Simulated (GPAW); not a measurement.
# Mg K edge of the forms of MgSe

How far does the Mg K near-edge structure depend on which form of MgSe is probed?

Each spectrum comes from a core-hole supercell calculation (GPAW, LDA, full core hole (charged cell), supercells with 7.3 to 7.3 Å between holes, Gaussian full width 0.9 eV up to 4 eV, rising linearly to 3.5 eV at 25 eV). Logs are left out.

**1. The absorbers**

| crystal | absorber's surroundings | own zero (eV) | rising edge (eV) | first and strongest maxima up to 24 eV above its own zero, eV (height) |
| --- | --- | --- | --- | --- |
| MgSe (F-43m) | 4 Se at 2.57 Å (tetrahedral, site symmetry -43m) | 1295.6 | 1297.0 | 2.4 eV (2.28), 4.4 eV (2.67), 7.7 eV (1.03) and 11.4 eV (1.08) |
| MgSe (P6_3mc) | 4 Se at 2.57 Å (tetrahedral, site symmetry 3m) | 1295.6 | 1297.0 | 2.3 eV (2.48), 4.5 eV (2.01), 11.0 eV (1.02) and 15.8 eV (0.82) |

Volume per atom: 26.17 Å³ (F-43m) and 26.30 Å³ (P6_3mc).

The rising edge is the photon energy at which the scaled intensity first reaches 0.6 (total-energy differences plus the lowest empty eigenvalue of the charged cell, less 12.9 eV, the free-atom term for the hole's spin); it carries a common error. In the free atom LDA prices this hole about 6 eV below PBE, which is itself good to a few eV.

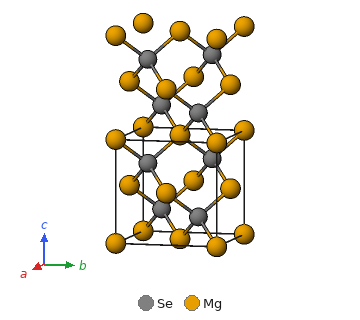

MgSe (F-43m) (selenium grey, magnesium orange). Bonds to atoms that aren't drawn are left out. 1×1×2 conventional cells are drawn. Some periodic images of atoms are drawn too.

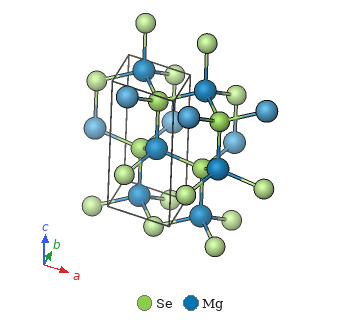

MgSe (P6_3mc) (selenium green, magnesium blue). 2×1×1 cells are drawn. Some periodic images of atoms are drawn too.

**2. The spectra**

Energy from 1295.6 eV, the lowest zero; each curve has a mean of 1 over its first 20 eV:

| E (eV) | MgSe F-43m | MgSe P6_3mc |
| --- | --- | --- |
| -2.0 | 0.00 | 0.00 |
| -0.5 | 0.00 | 0.00 |
| 1.0 | 0.27 | 0.17 |
| 2.5 | 2.26 | 2.41 |
| 4.0 | 2.28 | 1.87 |
| 5.5 | 1.01 | 1.21 |
| 7.0 | 0.95 | 1.01 |
| 8.5 | 0.85 | 0.89 |
| 10.0 | 0.88 | 0.90 |
| 11.5 | 1.08 | 0.98 |
| 13.0 | 0.78 | 0.74 |
| 14.5 | 0.63 | 0.75 |
| 16.0 | 0.80 | 0.82 |
| 17.5 | 0.85 | 0.76 |
| 19.0 | 0.74 | 0.70 |
| 20.5 | 0.63 | 0.68 |
| 22.0 | 0.62 | 0.65 |
| 23.5 | 0.61 | 0.59 |
| 25.0 | 0.56 | 0.56 |
| 26.5 | 0.56 | 0.59 |
| 28.0 | 0.62 | 0.63 |
| 29.5 | 0.67 | 0.63 |
| 31.0 | 0.67 | 0.63 |

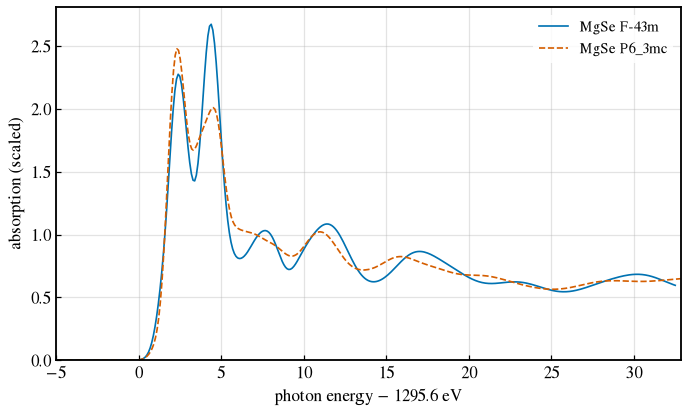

The Mg K edges.

**3. Reading**

After the best relative shift (up to 4 eV allowed) the shapes differ by 14 % r.m.s. (of the curve's own r.m.s. level). Between 0 and 20 eV on the axis shown, they part most near 4.4 eV, where MgSe (F-43m) is higher by 0.7. The rising edges coincide within 0.3 eV. The computed edges of the forms differ. How much of a difference is left by the finite cells wasn't tested for these crystals. A K edge sees empty p states on the absorber.

 Lifetime broadening is put in by hand, and intensities beyond about 20 eV depend on it. Meshes are coarse enough for small ripples in MgSe (F-43m) and MgSe (P6_3mc). The structures are entries of the Materials Project (computed), used as given.

Measured cost of this study's runs, whether or not they are used above (GPAW, LDA, MgSe, cutoff 430 eV), all on 4 MPI ranks of Arm Neoverse V2, shared host:

| run | atoms | k-mesh | spectrum's k-mesh | empty bands | core hole | wall time |
| --- | --- | --- | --- | --- | --- | --- |
| SCF | 4 | 7×7×4 | – | – | – | 24 s |
| SCF | 12 | 3×3×3 | – | – | – | 44 s |
| core-level spectrum | 12 | 3×3×3 | 4×4×4 | 190 | FCH | 8 min |
| SCF | 2 | 7×7×7 | – | – | – | 3.5 s |
| SCF | 12 | 2×2×2 | – | – | – | 22 s |
| core-level spectrum | 12 | 2×2×2 | 3×2×3 | 189 | FCH | 2.6 min |

[Hosts, paths, dates, database ids (printed as entryN), source tags and the programs' standing remarks are cut or masked in the printed files.]
